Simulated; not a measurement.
## Al$_{9}$C: geometry relaxation (part 1 of 2)

The run: geometry relaxation of Al$_{9}$C (slab, 10 atoms in the cell). Method and program: DFT LDA, scalar-relativistic, plane waves, PAW, PAW set soft_1, no spin polarisation.

The structure derives from a Materials Project entry. The input holds or restrains some coordinates. Forces given for the steps count only the free coordinates. Figures and captions count atoms from 1; the log counts them from 0 in places.

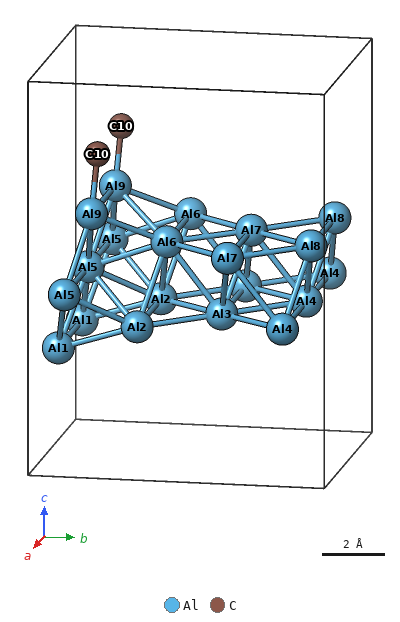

*The input geometry (ball-and-stick view of the 2 × 1 repeat of the cell, with the vacuum cut short, seen slightly off an axis; atoms are numbered from 1 in the order of the input). An atom can appear more than once, as a periodic image.*

Key numbers:

```csv
quantity,value
outcome,converged under the restraints of the input
electrons treated,31
free energy,−4849.8529 eV
"work function, top face",6.28 eV
"work function, bottom face",4.31 eV
Fermi energy,−1.478 eV
gap on the k-point mesh,none (metallic)
final volume,544.03 Å³
work function (upper face),6.28 eV
"largest force (length of the vector) at the end, held atoms and coordinates included",1.030 eV/Å
hardware,"1 thread of Intel Xeon (Sapphire Rapids), 32 GiB of memory available, shared host"
wall time,59 s
peak memory,0.64 GiB
```

Notes:

The program warns: the PAW datasets were made with another functional.

Input file:
```yaml
crystal:
  lattice:
    - [2.8143536326, 0.0, 0.0]
    - [-1.4071768163, 9.5634256248, 0.0]
    - [0.0, 0.0, 20.2131463436]
  atoms:
    - { symbol: Al, position: [0.5324759326, 0.0649518653, 0.1978910127] }
    - { symbol: Al, position: [0.6710075713, 0.3420151426, 0.2464736538] }
    - { symbol: Al, position: [0.298713899, 0.597427798, 0.2561901821] }
    - { symbol: Al, position: [0.9264202268, 0.8528404535, 0.2659067103] }
    - { symbol: Al, position: [0.0640981818, 0.1277695599, 0.3147082984] }
    - { symbol: Al, position: [0.2001433748, 0.404122731, 0.3697774342] }
    - { symbol: Al, position: [0.8288160561, 0.6593603481, 0.3773112602] }
    - { symbol: Al, position: [0.4528633001, 0.9111083554, 0.3861169009] }
    - { symbol: Al, position: [0.5927179094, 0.1815339305, 0.4310633385] }
    - { symbol: C, position: [1.3427179094, 0.1815339305, 0.5204401002] }
basis:
  ecutwfc: 420
kpoints:
  mp_grid: { grid: [10, 3, 1] }
hamiltonian:
  xc: lda
  pseudopotentials: { kind: paw, paw: { folder: soft_1 } }
scf:
  occupations: { method: gaussian, width: 0.1 }
output:
  forces: true
  eigenvalues: true
relax:
  adjacent_minimum: "off"
  f_tol: 0.025
  max_steps: 16
  constraints: [{ sites: [0, 1, 2, 3, 4, 5, 6, 7, 8] }, { sites: [9], fix: xy }]
efield:
  axis: 3
  dipole_correction: true
  ramp_width: 0.04
```

Run as:
```bash
dft run input.yaml --threads 1 --pin off --max-ram 3072MiB --backend cpu --events-out ev --progress --plain --runs-dir out
```

Log:
```
Warning: [file] the record states the generating functional pbe (its physics header spells it `PBE`), which answers neither for hamiltonian.xc's functional nor for the lda family's — results may be inconsistent (PPs are generated against a specific XC)
Warning: [file] the record states the generating functional pbe (its physics header spells it `PBE`), which answers neither for hamiltonian.xc's functional nor for the lda family's — results may be inconsistent (PPs are generated against a specific XC)
Engine: dft, x86_64-unknown-linux-gnu
Pseudopotentials: kind: paw
Pseudopotential: Al, paw, valence charge 3, recommended cutoff 420 eV (normal), [file]
Pseudopotential: C, paw, valence charge 4, recommended cutoff 420 eV (normal), [file]
Functional definition: SPW92
  exchange = slater_x
  correlation = pw_c
Crystal: 10 atoms, lattice volume = 544.034 Å³
Basis set: ecut = 420 eV, 10649 PW (Γ)
Bands: 26, of which v1, the nominal top of the filled ones, is band 16 counted from 1 (15 counted from 0)
Symmetry: 1 space group operations
Space group: P1 (ITA 1), of the structure as read, at distance tolerance 8.2e-5 Å
k-points: 16 of 30 (time reversal used)
Non-local potential: Al, projectors of the file, l = 0: 2, l = 1: 2, l = 2: 1
Non-local potential: C, projectors of the file, l = 0: 2, l = 1: 2, l = 2: 1
PAW form: soft (Blöchl's): semilocal exchange-correlation on the pseudo side does not see the compensation charge
PAW frozen core: Al, regenerated for the run's functional, and the local potential with it (the file was generated under x = pbe(κ = 0.804, μ = 0.2195149727645171), c = pbe(β = 0.06672455060314922))
PAW frozen core: C, regenerated for the run's functional, and the local potential with it (the file was generated under x = pbe(κ = 0.804, μ = 0.2195149727645171), c = pbe(β = 0.06672455060314922))
PAW one-centre angular grid: Al, 110 points (default); XC on 64 Gauss nodes
PAW one-centre angular grid: C, 110 points (default); XC on 64 Gauss nodes
Initial density: superposition of atomic densities (neutral atoms: chi_scale 0, normalization atom)
Initial wavefunctions: pseudopotential atomic-orbital guess
Functional: x = slater, c = lda
SCF iter   1: F=—  HF=-4852.164924 eV  |F-HF|=—  |Δ(HF+E_count)|=         —  Δρ=2.78e-2  dr2=2.39e1  ethr=3.10e-3  p=-0.000 e·Å  D=-3.10e-8 V/Å  ΔV_dip=0.00 eV  dr2_dipole=7.74e0  V_vac-E_F(+/−)=6.94/6.94 eV  ⟨swp⟩=9.5  Hψ=2982  notcnv=0
efield: sawtooth ramp at fractional position 0.8392 (placed from the atoms, in the widest stretch of the axis that holds none; the zero of the levels goes with the place), width 0.0400; the density the first Hamiltonian is built on has a dipole p = -0.000 e·Å; the dipole correction subtracts the counter field D = -3.10e-8 V/Å, which shifts the + side's vacuum level by +0.00 eV against the − side's; the planar-averaged density in the ramp window peaks in size at 6.0e-8 e/Å³
preconditioner: auto → LDOS  [metal: Δε(μ)=0.029 eV  Ē_g=6.330 eV  σ=0.100 eV  W_gap=0.16  n_scr=46 (ndim 8)  ℏωp=8.9 eV  f_vac=0.529  D(μ)=6.22/eV (n_scr^D=32)  β→1.0]
SCF iter   2: F=—  HF=-4850.019679 eV  |F-HF|=—  |Δ(HF+E_count)|=    2.15e0  Δρ=1.02e-2  dr2=1.05e0  ethr=3.10e-3  p=-0.338 e·Å  D=-1.12e-1 V/Å  ΔV_dip=2.27 eV  dr2_dipole=1.21e-2  V_vac-E_F(+/−)=6.55/4.28 eV  ⟨swp⟩=3.6  Hψ=1065  notcnv=0  defer=49
SCF iter   3: F=—  HF=-4849.884581 eV  |F-HF|=—  |Δ(HF+E_count)|=   1.35e-1  Δρ=3.55e-3  dr2=2.04e-1  ethr=3.10e-3  p=-0.279 e·Å  D=-9.29e-2 V/Å  ΔV_dip=1.88 eV  dr2_dipole=1.67e-3  V_vac-E_F(+/−)=6.41/4.54 eV  ⟨swp⟩=2.4  Hψ=680  notcnv=0  defer=49
SCF iter   4: F=—  HF=-4849.844922 eV  |F-HF|=—  |Δ(HF+E_count)|=   3.97e-2  Δρ=8.11e-4  dr2=1.17e-2  ethr=6.57e-4  p=-0.296 e·Å  D=-9.83e-2 V/Å  ΔV_dip=1.99 eV  dr2_dipole=6.95e-5  V_vac-E_F(+/−)=6.36/4.37 eV  ⟨swp⟩=2.8  Hψ=783  notcnv=0  defer=50
SCF iter   5: F=—  HF=-4849.843849 eV  |F-HF|=—  |Δ(HF+E_count)|=   1.07e-3  Δρ=4.01e-4  dr2=2.79e-3  ethr=3.77e-5  p=-0.296 e·Å  D=-9.83e-2 V/Å  ΔV_dip=1.99 eV  dr2_dipole=2.38e-5  V_vac-E_F(+/−)=6.31/4.32 eV  ⟨swp⟩=2.4  Hψ=677  notcnv=0  defer=50
SCF iter   6: F=—  HF=-4849.843513 eV  |F-HF|=—  |Δ(HF+E_count)|=   3.35e-4  Δρ=1.26e-4  dr2=1.38e-4  ethr=8.99e-6  p=-0.294 e·Å  D=-9.78e-2 V/Å  ΔV_dip=1.98 eV  dr2_dipole=5.83e-6  V_vac-E_F(+/−)=6.28/4.30 eV  ⟨swp⟩=2.4  Hψ=590  notcnv=0  defer=50
SCF iter   7: F=—  HF=-4849.843520 eV  |F-HF|=—  |Δ(HF+E_count)|=   6.44e-6  Δρ=5.95e-5  dr2=3.86e-5  ethr=4.46e-7  p=-0.293 e·Å  D=-9.74e-2 V/Å  ΔV_dip=1.97 eV  dr2_dipole=8.18e-8  V_vac-E_F(+/−)=6.27/4.30 eV  ⟨swp⟩=2.7  Hψ=649  notcnv=0  defer=50
SCF iter   8: F=-4849.843521 eV  HF=-4849.843523 eV  |F-HF|=2.44e-6  |Δ(HF+E_count)|=   3.59e-6  Δρ=2.24e-5  dr2=6.15e-6  ethr=5.04e-8  p=-0.292 e·Å  D=-9.72e-2 V/Å  ΔV_dip=1.96 eV  dr2_dipole=3.21e-7  V_vac-E_F(+/−)=6.26/4.30 eV  ⟨swp⟩=19.2  Hψ=2933  notcnv=0
SCF 1 converged in 8 iterations: F = -4849.843521 eV  dr2 = 6.15e-6
  greatest PAW one-centre occupation: 0.736 electrons in one spin orbital (limit 2), on the C atom at site 9 (counted from 0), in its partial waves of l = 0
relax step   1: F+E_penalty+E_count = -4849.84352103 eV  Δ(F+E_penalty+E_count) = +0.000e0 eV  max|allowed force component| = 4.590e-1 eV/Å  Δτ_max = 0.0000 Å  (8 SCF iters, dr2 threshold 1.56e-5 eV, accepted)
Initial density: handed on by an earlier stage of this run
Initial wavefunctions: those handed on with the density
iter 1 solved again at ethr=1.55e-4 eV; its pass at ethr=3.10e-3 eV (dr2=4.80e-2 eV) is discarded
SCF iter   1: F=—  HF=-4849.852332 eV  |F-HF|=—  |Δ(HF+E_count)|=         —  Δρ=1.31e-3  dr2=4.79e-2  ethr=1.55e-4  p=-0.292 e·Å  D=-9.72e-2 V/Å  ΔV_dip=1.96 eV  dr2_dipole=1.22e-2  V_vac-E_F(+/−)=6.28/4.32 eV  ⟨swp⟩=1.0  Hψ=1216  notcnv=0  defer=6
efield: sawtooth ramp at fractional position 0.8392 (handed on by an earlier solve), width 0.0400; the density the first Hamiltonian is built on has a dipole p = -0.292 e·Å; the dipole correction subtracts the counter field D = -9.72e-2 V/Å, which shifts the + side's vacuum level by +1.96 eV against the − side's; the planar-averaged density in the ramp window peaks in size at 4.9e-7 e/Å³
preconditioner: auto → LDOS  [metal: Δε(μ)=0.026 eV  Ē_g=6.079 eV  σ=0.100 eV  W_gap=0.14  n_scr=46 (ndim 8)  ℏωp=8.9 eV  f_vac=0.554  D(μ)=6.77/eV (n_scr^D=36)  β→1.0]
SCF iter   2: F=—  HF=-4849.850335 eV  |F-HF|=—  |Δ(HF+E_count)|=   2.00e-3  Δρ=2.88e-4  dr2=1.31e-3  ethr=1.55e-4  p=-0.294 e·Å  D=-9.79e-2 V/Å  ΔV_dip=1.98 eV  dr2_dipole=2.16e-4  V_vac-E_F(+/−)=6.28/4.30 eV  ⟨swp⟩=1.0  Hψ=364  notcnv=0  defer=6
SCF iter   3: F=—  HF=-4849.850528 eV  |F-HF|=—  |Δ(HF+E_count)|=   1.93e-4  Δρ=2.08e-4  dr2=7.81e-4  ethr=4.21e-6  p=-0.294 e·Å  D=-9.77e-2 V/Å  ΔV_dip=1.98 eV  dr2_dipole=8.74e-5  V_vac-E_F(+/−)=6.28/4.30 eV  ⟨swp⟩=2.7  Hψ=636  notcnv=0  defer=6
SCF iter   4: F=—  HF=-4849.850470 eV  |F-HF|=—  |Δ(HF+E_count)|=   5.83e-5  Δρ=3.73e-5  dr2=1.90e-5  ethr=2.52e-6  p=-0.294 e·Å  D=-9.77e-2 V/Å  ΔV_dip=1.97 eV  dr2_dipole=1.46e-6  V_vac-E_F(+/−)=6.28/4.30 eV  ⟨swp⟩=1.6  Hψ=473  notcnv=0  defer=6
SCF iter   5: F=-4849.850480 eV  HF=-4849.850480 eV  |F-HF|=1.14e-7  |Δ(HF+E_count)|=   1.03e-5  Δρ=9.57e-6  dr2=9.31e-7  ethr=4.25e-8  p=-0.293 e·Å  D=-9.75e-2 V/Å  ΔV_dip=1.97 eV  dr2_dipole=2.77e-7  V_vac-E_F(+/−)=6.27/4.30 eV  ⟨swp⟩=12.2  Hψ=2509  notcnv=0
SCF 2 converged in 5 iterations: F = -4849.850480 eV  dr2 = 9.31e-7
relax step   2: F+E_penalty+E_count = -4849.85048033 eV  Δ(F+E_penalty+E_count) = -6.959e-3 eV  max|allowed force component| = 2.371e-1 eV/Å  Δτ_max = 0.0199 Å  (5 SCF iters, dr2 threshold 1.32e-5 eV, accepted)
SCF iter   1: F=—  HF=-4849.854852 eV  |F-HF|=—  |Δ(HF+E_count)|=         —  Δρ=1.37e-3  dr2=5.28e-2  ethr=1.65e-3  p=-0.293 e·Å  D=-9.75e-2 V/Å  ΔV_dip=1.97 eV  dr2_dipole=1.32e-2  V_vac-E_F(+/−)=6.29/4.32 eV  ⟨swp⟩=1.1  Hψ=674  notcnv=0  defer=1
efield: sawtooth ramp at fractional position 0.8392 (handed on by an earlier solve), width 0.0400; the density the first Hamiltonian is built on has a dipole p = -0.293 e·Å; the dipole correction subtracts the counter field D = -9.75e-2 V/Å, which shifts the + side's vacuum level by +1.97 eV against the − side's; the planar-averaged density in the ramp window peaks in size at 4.7e-7 e/Å³
preconditioner: auto → LDOS  [metal: Δε(μ)=0.033 eV  Ē_g=6.084 eV  σ=0.100 eV  W_gap=0.18  n_scr=46 (ndim 8)  ℏωp=8.9 eV  f_vac=0.554  D(μ)=6.64/eV (n_scr^D=36)  β→1.0]
SCF iter   2: F=—  HF=-4849.852725 eV  |F-HF|=—  |Δ(HF+E_count)|=   2.13e-3  Δρ=2.87e-4  dr2=1.31e-3  ethr=1.70e-4  p=-0.295 e·Å  D=-9.83e-2 V/Å  ΔV_dip=1.99 eV  dr2_dipole=2.15e-4  V_vac-E_F(+/−)=6.29/4.31 eV  ⟨swp⟩=1.0  Hψ=544  notcnv=0  defer=9
SCF iter   3: F=—  HF=-4849.852918 eV  |F-HF|=—  |Δ(HF+E_count)|=   1.92e-4  Δρ=2.19e-4  dr2=8.25e-4  ethr=4.21e-6  p=-0.295 e·Å  D=-9.80e-2 V/Å  ΔV_dip=1.98 eV  dr2_dipole=9.08e-5  V_vac-E_F(+/−)=6.29/4.31 eV  ⟨swp⟩=2.2  Hψ=617  notcnv=0  defer=9
SCF iter   4: F=—  HF=-4849.852856 eV  |F-HF|=—  |Δ(HF+E_count)|=   6.22e-5  Δρ=3.65e-5  dr2=1.94e-5  ethr=2.66e-6  p=-0.295 e·Å  D=-9.80e-2 V/Å  ΔV_dip=1.98 eV  dr2_dipole=1.29e-6  V_vac-E_F(+/−)=6.29/4.31 eV  ⟨swp⟩=1.6  Hψ=465  notcnv=0  defer=9
SCF iter   5: F=-4849.852865 eV  HF=-4849.852865 eV  |F-HF|=5.37e-7  |Δ(HF+E_count)|=   9.44e-6  Δρ=9.72e-6  dr2=1.15e-6  ethr=1.13e-8  p=-0.294 e·Å  D=-9.79e-2 V/Å  ΔV_dip=1.98 eV  dr2_dipole=3.99e-7  V_vac-E_F(+/−)=6.28/4.31 eV  ⟨swp⟩=13.1  Hψ=2537  notcnv=0
SCF 3 converged in 5 iterations: F = -4849.852865 eV  dr2 = 1.15e-6
  greatest PAW one-centre occupation: 0.735 electrons in one spin orbital (limit 2), on the C atom at site 9 (counted from 0), in its partial waves of l = 0
relax step   3: F+E_penalty+E_count = -4849.85286460 eV  Δ(F+E_penalty+E_count) = -2.384e-3 eV  max|allowed force component| = 8.720e-3 eV/Å  Δτ_max = 0.0206 Å  (5 SCF iters, dr2 threshold 3.51e-6 eV, accepted)
iter 1 solved again at ethr=3.72e-9 eV; its pass at ethr=3.10e-3 eV (dr2=1.15e-6 eV) is discarded
SCF iter   1: F=—  HF=-4849.852865 eV  |F-HF|=—  |Δ(HF+E_count)|=         —  Δρ=9.72e-6  dr2=1.15e-6  ethr=3.72e-9  p=-0.294 e·Å  D=-9.79e-2 V/Å  ΔV_dip=1.98 eV  dr2_dipole=3.98e-7  V_vac-E_F(+/−)=6.28/4.31 eV  ⟨swp⟩=1.0  Hψ=1216  notcnv=0
efield: sawtooth ramp at fractional position 0.8392 (handed on by an earlier solve), width 0.0400; the density the first Hamiltonian is built on has a dipole p = -0.294 e·Å; the dipole correction subtracts the counter field D = -9.79e-2 V/Å, which shifts the + side's vacuum level by +1.98 eV against the − side's; the planar-averaged density in the ramp window peaks in size at 4.7e-7 e/Å³
preconditioner: auto → LDOS  [metal: Δε(μ)=0.018 eV  Ē_g=6.082 eV  σ=0.100 eV  W_gap=0.10  n_scr=46 (ndim 8)  ℏωp=8.9 eV  f_vac=0.554  D(μ)=6.85/eV (n_scr^D=36)  β→1.0]
SCF iter   2: F=—  HF=-4849.852866 eV  |F-HF|=—  |Δ(HF+E_count)|=   3.87e-7  Δρ=6.99e-6  dr2=6.02e-7  ethr=3.72e-9  p=-0.294 e·Å  D=-9.78e-2 V/Å  ΔV_dip=1.98 eV  dr2_dipole=4.37e-8  V_vac-E_F(+/−)=6.28/4.31 eV  ⟨swp⟩=2.7  Hψ=586  notcnv=0
SCF iter   3: F=-4849.852866 eV  HF=-4849.852865 eV  |F-HF|=3.69e-8  |Δ(HF+E_count)|=   3.35e-8  Δρ=2.67e-6  dr2=5.68e-8  ethr=3.23e-10  p=-0.294 e·Å  D=-9.78e-2 V/Å  ΔV_dip=1.98 eV  dr2_dipole=5.12e-10  V_vac-E_F(+/−)=6.28/4.31 eV  ⟨swp⟩=4.9  Hψ=1713  notcnv=0
SCF 4 converged in 3 iterations: F = -4849.852866 eV  dr2 = 5.68e-8
relax step   4: F+E_penalty+E_count = -4849.85286552 eV  Δ(F+E_penalty+E_count) = -9.273e-7 eV  max|allowed force component| = 8.388e-3 eV/Å  Δτ_max = 0.0000 Å  (3 SCF iters, accepted)
```
